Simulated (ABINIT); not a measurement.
TlCl (Pm-3m): how ε∞ follows the gap

The empty bands of TlCl (Pm-3m) are shifted up rigidly by Δ, and ε∞ is computed for each shift.

The structure is cubic, space group Pm-3m (No. 221). The conventional cell has a = 3.834 Å, b = 3.834 Å, c = 3.834 Å, α = 90.00°, β = 90.00°, γ = 90.00°. Tl on site a is surrounded by 8 Cl at 3.32 Å. Cl on site b is surrounded by 8 Tl at 3.32 Å.

Method: ABINIT 10.8.3, PBE, independent particles, k-mesh 9×9×9, Lorentzian half width 0.04 eV.

Launch of the response step: `optic optic.abi`. The series took 54 s in all, its band step included, on 4 threads of Intel(R) Xeon(R) Processor @ 2.70GHz, on a shared host.

```tsv
Δ (eV)	ε∞
0.00	?
0.40	5.536
0.80	5.260
1.20	5.020
1.60	4.809
2.00	4.621
```

With one effective transition at E₀ and fixed dipole strength, ε∞ − 1 = A/(E₀ + Δ), so 1/(ε∞ − 1) is linear in Δ.

Working, on the rows shown:

| x = Δ (eV) | y = 1/(ε∞ − 1) |
| --- | --- |
| 0.4 | 0.220459 |
| 0.8 | 0.234742 |
| 1.2 | 0.248756 |
| 1.6 | 0.262536 |
| 2 | 0.276167 |

Means: x̄ = 1.2, ȳ = 0.24853. Σ(x − x̄)(y − ȳ) = 0.05568, Σ(x − x̄)² = 1.6. Slope = 0.05568 / 1.6 = 0.0348; intercept = ȳ − slope · x̄ = 0.20677. Turned back into ε∞, the line misses the rows shown by at most 0.0048.

Q: Predict the last column of the withheld row from the fit.

A: At x = 0 the line gives y = 0.20677, that is 5.836. The run gave 5.856, so the extrapolation is off by 0.02, 1.6 % of the range in the table.

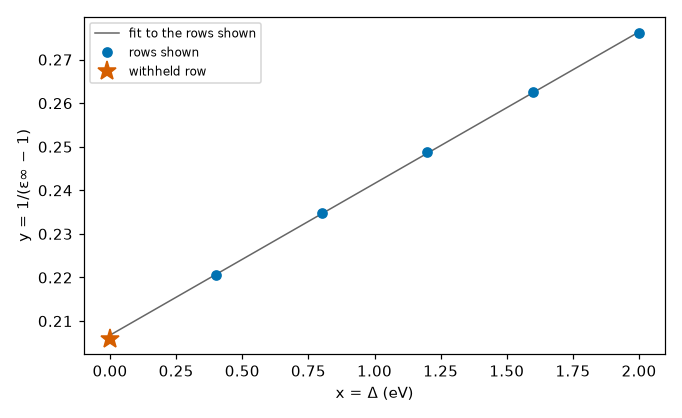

Refitted with all rows, the slope is 0.0351 and the intercept 0.20633. These give E₀ = intercept/slope = 5.9 eV, far above the least direct gap of 2.37 eV: most of the screening comes from transitions well over the edge. Over the first step ε∞ falls by 14 % per eV. The cell comes from an older database entry, whose edges can be off by a per cent or so. Excitons are left out and so are local fields. The values come from a sum over the points of one k-mesh and carry its error, which grows as the direct gap shrinks. Spin-orbit coupling is left out.

[Logs are printed without paths, hosts, clocks, repeated set-up lines and the standing remarks that a program may print on its own settings, such as how far it seeks lower states.]
